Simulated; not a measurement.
# Quasiparticle gap of CdBr2 (layers cut from the bulk crystal)

Wanted: the fundamental gap of CdBr2 (layers cut from the bulk crystal) with a many-body correction, and what it costs.

Program: an electronic-structure code. Level of theory: PBEsol, then G0W0 on it, plane waves, PAW. Results are calculated unless marked as measured.

### 1. The structure

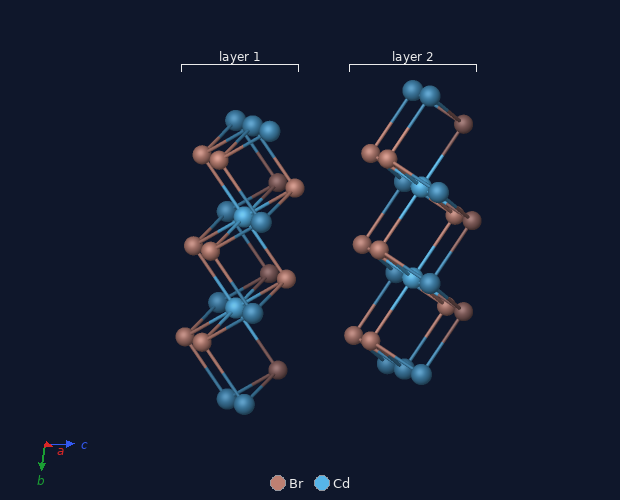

Start, viewed from the side, with the c axis across the page; bromine pink, cadmium blue. 1×2×1 cells are drawn. Some periodic images of atoms are drawn too.

The cell holds 6 atoms: 4 Br and 2 Cd. Its edges and angles: a = 3.985 Å, b = 3.985 Å, c = 46.000 Å, α = 90.0°, β = 90.0°, γ = 120.0°. It derives from CdBr2. Regions: layer 1, 3 atoms (2 Br and 1 Cd); layer 2, 3 atoms (2 Br and 1 Cd). Vacuum lies along c.

The start is a generated structure, not a measured one. At the settings of the band run the largest force is still 0.05 eV/Å. The default PAW set here is soft_2. Its files were made with PBE. The Coulomb interaction is cut off across the vacuum.

### 2. Relaxing the structure

A relaxation at this level of theory: leftover forces would pass straight into the levels.

This step: DFT, PBEsol-D3(BJ), plane waves, PAW.

The input, input.yaml:

```yaml
crystal:
  lattice:
    - [3.985, 0.0, 0.0]
    - [-1.9925, 3.4511112341, 0.0]
    - [0.0, 0.0, 46.0]
  atoms:
    - { symbol: Br, position: [0.0, 0.0, 0.3976005398] }
    - { symbol: Cd, position: [0.33333333, 0.66666667, 0.4317336989] }
    - { symbol: Br, position: [0.66666667, 0.33333333, 0.4658668495] }
    - { symbol: Br, position: [0.0, 0.0, 0.5341331505] }
    - { symbol: Cd, position: [0.66666667, 0.33333333, 0.5682663011] }
    - { symbol: Br, position: [0.33333333, 0.66666667, 0.6023994602] }
  periodic: [true, true, false]
kpoints:
  mp_grid: { grid: [6, 6, 1] }
hamiltonian:
  xc: pbesol
  dispersion: d3bj
scf:
  occupations: { method: fermi_dirac, width: 0.02 }
relax:
  f_tol: 0.01
  max_steps: 100
  cell: {}
```

On the command line:

```console
$ dft run input.yaml --threads 4 --pin off --max-ram 17510MiB --backend cpu --events-out ev --progress --plain --runs-dir out
```

Numbers of over 12 decimals in the logs are rounded to 6 here.

What it wrote:

```text
Engine: dft, aarch64-unknown-linux-gnu
Pseudopotentials: kind: paw
Pseudopotential: Br, paw, valence charge 7, recommended cutoff 420 eV (normal), Br.paw
Pseudopotential: Cd, paw, valence charge 20, recommended cutoff 420 eV (normal), Cd.paw
Functional definition: PBEsol
  exchange = pbesol_x
  correlation = pbesol_c
Crystal: 6 atoms, lattice volume = 632.623 Å³
Basis set: ecut = 420 eV, 12489 PW (Γ), exchange–correlation on 54×54×640 points (8 copies of the dense FFT grid, shifted against one another)
Bands: 41, of which v1, the nominal top of the filled ones, is band 34 counted from 1 (33 counted from 0)
Symmetry: 6 space group operations
Space group: P3m1 (ITA 156), of the structure as read, at distance tolerance 8.6e-5 Å
k-points: 7 of 36 (time reversal used)
Non-local potential: Br, projectors of the file, l = 0: 2, l = 1: 2, l = 2: 2
Non-local potential: Cd, projectors of the file, l = 0: 3, l = 1: 2, l = 2: 2, l = 3: 1
PAW form: soft (Blöchl's): semilocal exchange-correlation on the pseudo side does not see the compensation charge
PAW frozen core: Br, regenerated for the run's functional, and the local potential with it (the file was generated under x = pbe(κ = 0.804, μ = 0.219515), c = pbe(β = 0.066725))
PAW frozen core: Cd, regenerated for the run's functional, and the local potential with it (the file was generated under x = pbe(κ = 0.804, μ = 0.219515), c = pbe(β = 0.066725))
PAW one-centre angular grid: Br, 110 points (default); XC on 64 Gauss nodes
PAW one-centre angular grid: Cd, 590 points (default); XC on 64 Gauss nodes
Initial density: superposition of atomic densities (neutral atoms: chi_scale 0, normalization atom), corrected by the library's trained network
Initial wavefunctions: pseudopotential atomic-orbital guess
Functional: x = pbesol(κ = 0.804, μ = 0.123457), c = pbesol(β = 0.046)
SCF iter   1: F=—  HF=-27320.324883 eV  |F-HF|=—  |Δ(HF+E_count)|=         —  Δρ=1.70e-3  dr2=2.27e-2  ethr=1.77e-3  ⟨swp⟩=23.1  Hψ=2129  notcnv=0
preconditioner: auto → Resta (q_TF=auto, 1.881 Å⁻¹)  ε∞=1.8  [insulator: Δε(μ)=2.969 eV  Ē_g=11.563 eV  σ=0.020 eV  W_gap=1.00  n_scr=68 (ndim 8)  ℏωp=10.6 eV  f_vac=0.720  D(μ)=0.00/eV (n_scr^D=0)  ε∞_Penn≈1.8  vacuum switching on, ρ_ref=9.7e-3 e/Å³]
SCF iter   2: F=—  HF=-27320.323512 eV  |F-HF|=—  |Δ(HF+E_count)|=   1.37e-3  Δρ=6.37e-4  dr2=2.31e-3  ethr=3.33e-5  ⟨swp⟩=4.1  Hψ=806  notcnv=0  defer=17
SCF iter   3: F=—  HF=-27320.323360 eV  |F-HF|=—  |Δ(HF+E_count)|=   1.52e-4  Δρ=1.99e-4  dr2=4.16e-4  ethr=3.39e-6  ⟨swp⟩=2.9  Hψ=648  notcnv=0  defer=17
SCF iter   4: F=—  HF=-27320.323365 eV  |F-HF|=—  |Δ(HF+E_count)|=   4.82e-6  Δρ=8.96e-5  dr2=1.10e-4  ethr=6.11e-7  ⟨swp⟩=3.1  Hψ=494  notcnv=0  defer=17
SCF iter   5: F=—  HF=-27320.323368 eV  |F-HF|=—  |Δ(HF+E_count)|=   3.90e-6  Δρ=3.16e-5  dr2=7.31e-6  ethr=1.61e-7  ⟨swp⟩=2.3  Hψ=367  notcnv=0  defer=17
SCF iter   6: F=—  HF=-27320.323485 eV  |F-HF|=—  |Δ(HF+E_count)|=   1.17e-4  Δρ=8.70e-6  dr2=6.29e-7  ethr=1.07e-8  ⟨swp⟩=3.3  Hψ=580  notcnv=0  defer=17
SCF iter   7: F=-27320.323486 eV  HF=-27320.323486 eV  |F-HF|=5.51e-8  |Δ(HF+E_count)|=   4.75e-7  Δρ=2.33e-6  dr2=3.68e-8  ethr=1.47e-10  ⟨swp⟩=6.6  Hψ=1341  notcnv=0
SCF 1 converged in 7 iterations: F = -27320.323486 eV  dr2 = 3.68e-8
  greatest PAW one-centre occupation: 1.000 electrons in one spin orbital (limit 2), on the Cd atom at site 1 (counted from 0), in its partial waves of l = 0
relax step   1: F+E_penalty+E_count = -27320.32348602 eV  Δ(F+E_penalty+E_count) = +0.000e0 eV  max|allowed force component| = 1.804e-1 eV/Å  Δτ_max = 0.0000 Å  P = -2.266 N/m  Ω = 632.623 Å³  fix = [c, alpha, beta]  reactions: c -0.000 N/m  (7 SCF iters, dr2 threshold 1.00e-7 eV, accepted)
[...]
relax step   2: F+E_penalty+E_count = -27320.36072648 eV  Δ(F+E_penalty+E_count) = -3.724e-2 eV  max|allowed force component| = 9.838e-2 eV/Å  Δτ_max = 0.1940 Å  P = +0.064 N/m  Ω = 617.742 Å³  energy of the carried Pulay correction = +5.915e-4 eV  fix = [c, alpha, beta]  reactions: c +0.000 N/m  (8 SCF iters, dr2 threshold 6.00e-7 eV, accepted)
[...]
relax step   3: F+E_penalty+E_count = -27320.36615971 eV  Δ(F+E_penalty+E_count) = -5.433e-3 eV  max|allowed force component| = 2.243e-2 eV/Å  Δτ_max = 0.0820 Å  P = -0.210 N/m  Ω = 615.349 Å³  energy of the carried Pulay correction = +6.879e-4 eV  fix = [c, alpha, beta]  reactions: c -0.000 N/m  (6 SCF iters, dr2 threshold 6.00e-7 eV, accepted)
[...]
relax step   4: F+E_penalty+E_count = -27320.36687189 eV  Δ(F+E_penalty+E_count) = -7.122e-4 eV  max|allowed force component| = 3.485e-2 eV/Å  Δτ_max = 0.0182 Å  P = -0.141 N/m  Ω = 611.461 Å³  energy of the carried Pulay correction = +8.453e-4 eV  fix = [c, alpha, beta]  reactions: c -0.000 N/m  (6 SCF iters, dr2 threshold 3.14e-8 eV, accepted)
[...]
relax step   5: F+E_penalty+E_count = -27320.36725071 eV  Δ(F+E_penalty+E_count) = -3.788e-4 eV  max|allowed force component| = 1.917e-3 eV/Å  Δτ_max = 0.0098 Å  P = -0.009 N/m  Ω = 611.193 Å³  energy of the carried Pulay correction = +8.562e-4 eV  fix = [c, alpha, beta]  reactions: c -0.000 N/m  (5 SCF iters, dr2 threshold 7.59e-8 eV, accepted)
[...]
relax step   6: F+E_penalty+E_count = -27320.36631919 eV  Δ(F+E_penalty+E_count) = +9.315e-4 eV  max|allowed force component| = 1.884e-3 eV/Å  Δτ_max = 0.0000 Å  P = -0.005 N/m  Ω = 611.193 Å³  fix = [c, alpha, beta]  reactions: c -0.000 N/m  stress off target by 4.80e-3 N/m on what of the cell is left free  SCF on the basis re-selected at this cell (its energy is not comparable with the rows above)  (7 SCF iters)
basis re-selected at this cell: Δ(F+E_penalty+E_count) = +9.315e-4 eV, ΔP = +0.004 N/m vs the last step (what re-selecting the basis moved, of the pressure what is left beyond the Pulay correction that the steps carried, after the strain that the cell walked since its last selection, with what the two solves' SCF thresholds leave and, on support functions, any second-order correction that the steps lacked; it is no m [...]
SCF converged after 7 iterations
Free energy (F): -27320.366319 eV
Harris-Foulkes:  -27320.366319 eV  (|F-HF|=1.67e-10)
Internal energy: -27320.366319 eV  (E = F + TS)
E sigma→0 (E₀):  -27320.366319 eV
Fermi energy:    -5.531784 eV
--- Per-component energies (eV) ---
  E_band       = -1906.741823
  E_kinetic    = 1543.369799
  E_local      = -254420.164985  (includes V_loc(G=0)·N_el)
  E_nonlocal   = 358.966773
  E_hartree    = 126298.677511
  E_xc         = -1395.385505
  E_vxc        = -855.341569  (∫ρ·V_xc dr)
  E_paw        = -16842.499726  (= ΣΔE_a)
  E_vpaw       = -1130.926804  (= ΣTr[D̂ρ^β])
  E_aug_tail   = 0.000023  (compensation charges beyond the density's cutoff)
  E_ewald      = 117136.873992
  E_disp       = -1.257200  (pairwise vdW)
  E_core_change = 1.053001  (= ΣΔE_core)
  E_smearing   = -0.000000  (= −TS)
  E_closure    = -0.000000  (closes the sum)
  Σ components = -27320.366319   (vs F -27320.366319, Δ=0.00e0)
--- Forces (eV/Å), atoms counted from 1 ---
  atom   1  Br     0.00000000    -0.00000000     0.00048383
  atom   2  Cd     0.00000000     0.00000000    -0.00120860
  atom   3  Br     0.00000000     0.00000000    -0.00170730
  atom   4  Br     0.00000000     0.00000000     0.00188390
  atom   5  Cd    -0.00000000    -0.00000000     0.00111777
  atom   6  Br     0.00000000    -0.00000000    -0.00056943
  max |Σ_I F_I| component: 1.61e-7 eV/Å
--- 2D stress c σ (N/m, compression-positive) ---
       -0.004802       0.000000      -0.000000
       -0.000000      -0.004802      -0.000000
       -0.000000      -0.000000      -0.000000
  P = ½ c Tr σ = -0.0048 N/m
--- Relaxed structure (5 steps of the walk, 5 accepted, 1 SCFs on fresh bases) ---
  F+E_penalty+E_count = -27320.36631919 eV   max|allowed force component| = 1.884e-3 eV/Å   (the final SCF, on the basis selected at the relaxed cell)
  cell:  # Å, volume = 611.1933 Å³
    - [3.916923, 0, 0]
    - [-1.958462, 3.392155, 0]
    - [0, 0, 46.0]
  atoms:
    - { symbol: Br, position: [9.460826960485555e-19, 0, 0.399815] }
    - { symbol: Cd, position: [0.333333, 0.666667, 0.434016] }
    - { symbol: Br, position: [0.666667, 0.333333, 0.468015] }
    - { symbol: Br, position: [-9.195120732817208e-19, 0, 0.531981] }
    - { symbol: Cd, position: [0.666667, 0.333333, 0.565987] }
    - { symbol: Br, position: [0.333333, 0.666667, 0.600186] }
```

Wall time 18 s (4 threads of Arm Neoverse V2, shared host); peak memory 0.93 GiB; 67 s of CPU time.

Relaxation path:

```tsv
step	energy less that of the first step (eV)	largest force component (eV/Å)	volume (Å³)
1	0.0000	0.1804	632.62
2	-0.0372	0.0984	617.74
3	-0.0427	0.0224	615.35
4	-0.0434	0.0349	611.46
5	-0.0438	0.0019	611.19
6*	-0.0428	0.0019	611.19
```

Relaxation steps marked * repeat the geometry before them on a plane-wave basis chosen anew for their cell, so energy and pressure can jump there.

The run keeps the 6 symmetry operations that it works with, so distortions that break them were not tested.

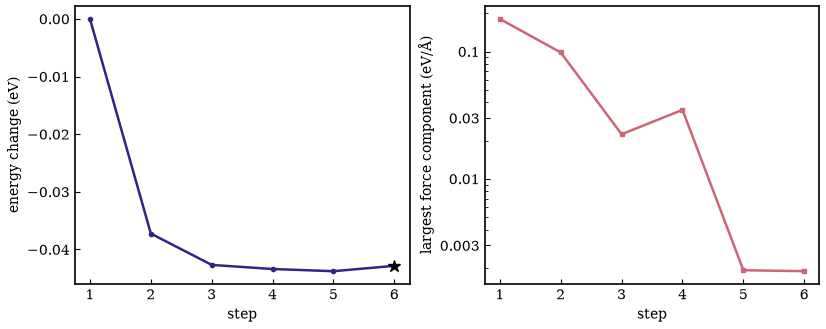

Energy and largest force along the relaxation. Stars mark steps on a basis chosen anew.

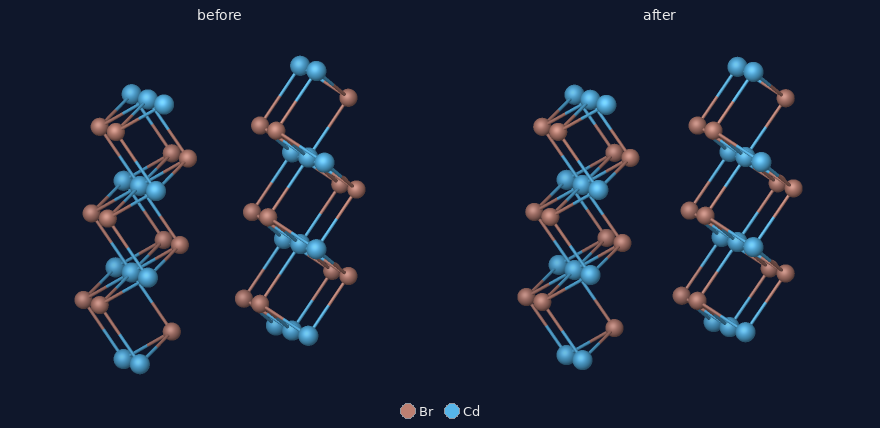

Before and after, at one scale.

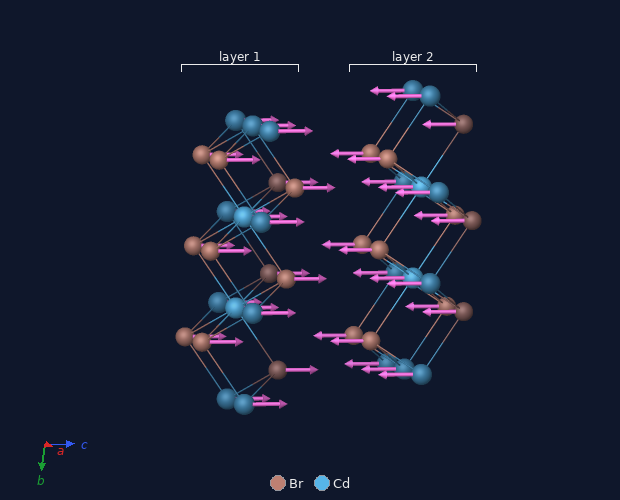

Displacements in the relaxation, exaggerated, measured against the changing cell; the longest in the cell stands for 0.11 Å. 1×2×1 cells are drawn. Some periodic images of atoms are drawn too.

```tsv
cell as run	before	after	change
a (Å)	3.985	3.917	-1.7 %
b (Å)	3.985	3.917	-1.7 %
```

The atoms that moved most (Å, along periodic axes as changes of fractional coordinates times the final cell, across vacuum about the mean position):

```tsv
atom	dx	dy	dz	length
Cd2	0.000	0.000	0.105	0.105
Cd5	0.000	0.000	-0.105	0.105
Br1	0.000	0.000	0.102	0.102
Br6	0.000	0.000	-0.102	0.102
Br4	0.000	0.000	-0.099	0.099
Br3	0.000	0.000	0.099	0.099
```

Final coordinates:

```xyz
6
Lattice="3.9169 0.0000 0.0000 -1.9585 3.3922 0.0000 0.0000 0.0000 46.0000" Properties=species:S:1:pos:R:3
Br    0.0000    0.0000   18.3915
Cd    0.0000    2.2614   19.9648
Br    1.9585    1.1307   21.5287
Br    0.0000    0.0000   24.4711
Cd    1.9585    1.1307   26.0354
Br    0.0000    2.2614   27.6085
```

### 3. The PBEsol band structure

Levels along a band path, at the cheap level, show where the edges lie and whether the meshes to come will hold them.

This step: DFT, PBEsol, plane waves, PAW.

The cell differs from the one that the last finished run ended in (c 46.000 → 41.600 Å).

The input, input.yaml:

```yaml
crystal:
  lattice:
    - [3.916923109, 0.0, 0.0]
    - [-1.9584615545, 3.392154917, 0.0]
    - [0.0, 0.0, 41.6]
  atoms:
    - { symbol: Br, position: [0.0, 0.0, 0.389218264] }
    - { symbol: Cd, position: [0.3333333333, 0.6666666667, 0.4270368517] }
    - { symbol: Br, position: [0.6666666667, 0.3333333333, 0.4646310689] }
    - { symbol: Br, position: [0.0, 0.0, 0.5353627557] }
    - { symbol: Cd, position: [0.6666666667, 0.3333333333, 0.572966404] }
    - { symbol: Br, position: [0.3333333333, 0.6666666667, 0.610781736] }
  periodic: [true, true, false]
kpoints:
  mp_grid: { grid: [6, 6, 1] }
  band_path:
    path:
      - [0, 0, 0]
      - [0.5, 0, 0]
      - [0.3333333333333, 0.3333333333333, 0]
      - [0, 0, 0]
    npoints: 10
hamiltonian:
  xc: pbesol
scf:
  occupations: { method: fermi_dirac, width: 0.02 }
  n_extra_bands: 6
output:
  eigenvalues: true
  forces: true
  stress: true
  write_density: true
  write_potential: true
  elf: true
  volumetric_format: npy
```

What it wrote:

```text
[...]
Crystal: 6 atoms, lattice volume = 552.731 Å³
Basis set: ecut = 420 eV, 10939 PW (Γ), exchange–correlation on 54×54×576 points (8 copies of the dense FFT grid, shifted against one another)
Bands: 40, of which v1, the nominal top of the filled ones, is band 34 counted from 1 (33 counted from 0)
Symmetry: 6 space group operations
[...]
k-points: 7 of 36 (time reversal used)
[...]
SCF iter   1: F=—  HF=-27319.108939 eV  |F-HF|=—  |Δ(HF+E_count)|=         —  Δρ=1.82e-3  dr2=2.22e-2  ethr=1.77e-3  ⟨swp⟩=21.9  Hψ=2069  notcnv=0
[...]
SCF iter   7: F=-27319.109114 eV  HF=-27319.109114 eV  |F-HF|=7.14e-8  |Δ(HF+E_count)|=   1.77e-7  Δρ=3.65e-6  dr2=5.64e-8  ethr=1.47e-10  ⟨swp⟩=24.9  Hψ=3250  notcnv=0
SCF 1 converged in 7 iterations: F = -27319.109114 eV  dr2 = 5.64e-8
[...]
NSCF: frozen V_eff on 31 k-points
WARN: The output density's exchange-correlation potential varies sharply where the density is thin. Do not read a vacuum level from v_tot or v_xc, or from such a field of the output density. On a cell that repeats whose density bears no net charge and no dipole along the vacuum's axis use v_es (v_loc + v_h of the components); under efield.dipole_correction with no amplitude use v_es + v_field, which holds any externa [...]
SCF converged after 7 iterations
Free energy (F): -27319.109114 eV
[...]
Internal energy: -27319.109114 eV  (E = F + TS)
E sigma→0 (E₀):  -27319.109114 eV
Fermi energy:    -5.531836 eV
[...]
--- Forces (eV/Å), atoms counted from 1 ---
  atom   1  Br    -0.00000000    -0.00000000    -0.05075356
  atom   2  Cd     0.00000000     0.00000000    -0.05276984
  atom   3  Br     0.00000000     0.00000000    -0.02687152
  atom   4  Br     0.00000000     0.00000000     0.02702102
  atom   5  Cd    -0.00000000    -0.00000000     0.05266514
  atom   6  Br    -0.00000000    -0.00000000     0.05071233
  max |Σ_I F_I| component: 3.58e-6 eV/Å
--- 2D stress c σ (N/m, compression-positive) ---
        1.518907       0.000000       0.000000
        0.000000       1.518907       0.000000
        0.000000       0.000000       0.000000
  P = ½ c Tr σ = 1.5189 N/m
--- Band table (eV; the first three rows and the last of 7) ---
  k-point 0: bands = [... 30 lower, -7.1684, -7.1684, -7.0806, -7.0806, -4.0095, -3.2692, -1.8427 (-1.8427°), -1.8390 (-1.8390°), ... 2 higher]
  k-point 1: bands = [... 30 lower, -7.7882, -7.3554, -7.2345, -7.1072, -3.1529, -2.8421, -0.9974 (-0.9974°), -0.9435 (-0.9435°), ... 2 higher]
  k-point 2: bands = [... 30 lower, -7.7578, -7.3476, -7.3338, -7.1663, -3.1090, -2.8655, -1.1795, -0.8422, ... 2 higher]
  k-point 6: bands = [... 30 lower, -7.8964, -7.6555, -7.6486, -7.4048, -2.6844, -2.6471, -0.0500, 0.1652, ... 2 higher]
  ° read free of the cell's end (the report's vacuum.weakly_bound_levels)
```

Wall time 11 s (4 threads); peak memory 1 GiB; 44 s of CPU time.

In the SCF lines HF is the Harris–Foulkes energy and dr2 the Hartree energy of the density residual, in eV; the loop may stop once dr2 is under the threshold and the program's other checks hold. Hψ counts applications of the Hamiltonian.

This step gave:

| Property | Result |
| --- | --- |
| filled bands | 34 |
| gap | 3.071 eV |
| valence top at | Γ |
| conduction bottom at | Γ |
| least direct gap | 3.071 eV |
| cell height | 41.6 Å |
| thickness between outer atoms | 9.217 Å |
| ionisation potential (top face) | 7.079 eV |
| electron affinity (top face) | 4.008 eV |

The gap is direct, at Γ.

Electronic bands along the path, in eV, zero at the top of the highest nominally filled band:

```tsv
point	band 31	band 32	band 33	band 34	band 35	band 36	band 37	band 38
Γ	-0.09	-0.09	0.00	0.00	3.07	3.81	5.24	5.24
M	-0.52	-0.32	-0.29	-0.12	3.63	3.85	5.82	6.08
K	-0.82	-0.57	-0.57	-0.32	4.40	4.43	7.03	7.25
Γ	-0.09	-0.09	0.00	0.00	3.07	3.81	5.24	5.24
```

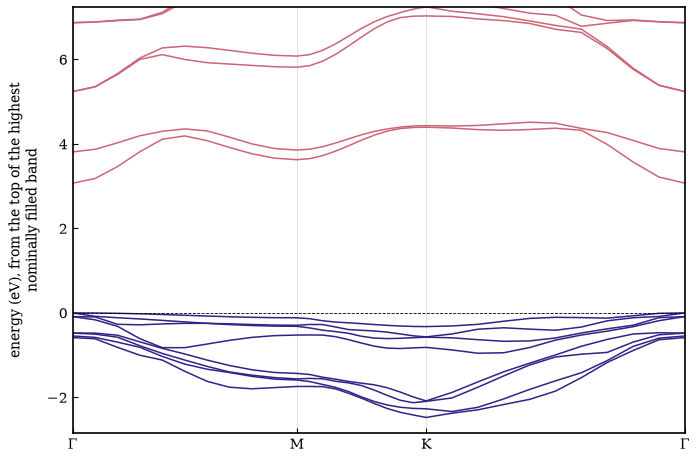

Electronic bands along the path; lines of filled and empty bands in two colours.

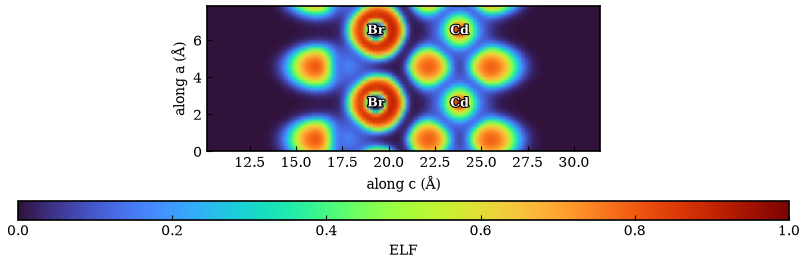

ELF in the ca plane at fractional y = 0.333, with atoms of Br and Cd within 0.2 Å of it. It is the smooth field of the valence electrons, not physical close to the nuclei. The far vacuum is left out of the map.

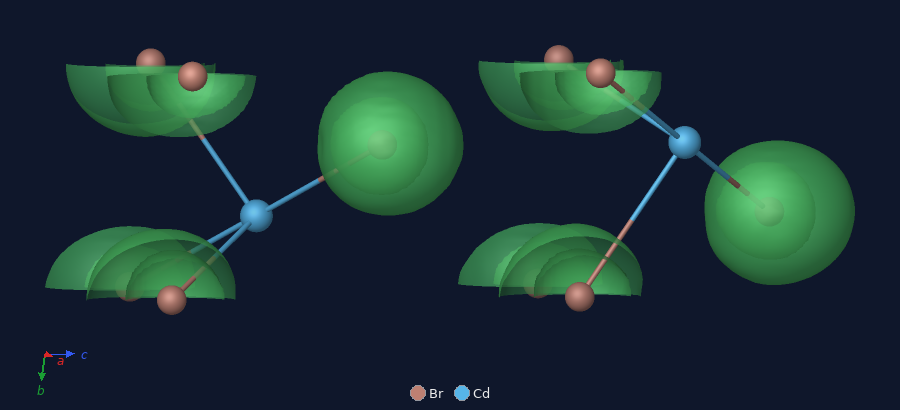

Surface of ELF = 0.83. Bonds to atoms that aren't drawn are left out.

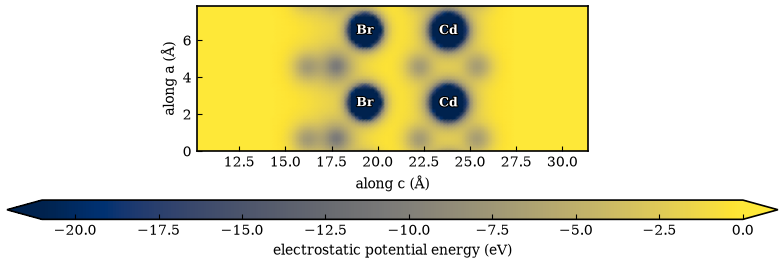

Electrostatic potential energy in the ca plane at fractional y = 0.333, with atoms of Br and Cd within 0.2 Å of it. With pseudopotentials it is smooth inside the atoms' cores, unlike the true potential. The far vacuum is left out of the map.

(Continued in part 2 of 2.)

[Paths, hosts, dates, memory and timing lines, banners, echoed tables and standing remarks are left out of the program output.]

[Logs are printed without paths, hosts, clocks, repeated set-up lines and the standing remarks that a program may print on its own settings, such as how far it seeks lower states.]

[Runs of the session that timed out or met a known fault of the program may be left out.]

[Cells called generated may have been cut or substituted from an entry of the Crystallography Open Database or the Materials Project.]

[Hosts, paths, dates, database ids (printed as entryN), source tags and the programs' standing remarks are cut or masked in the printed files.]
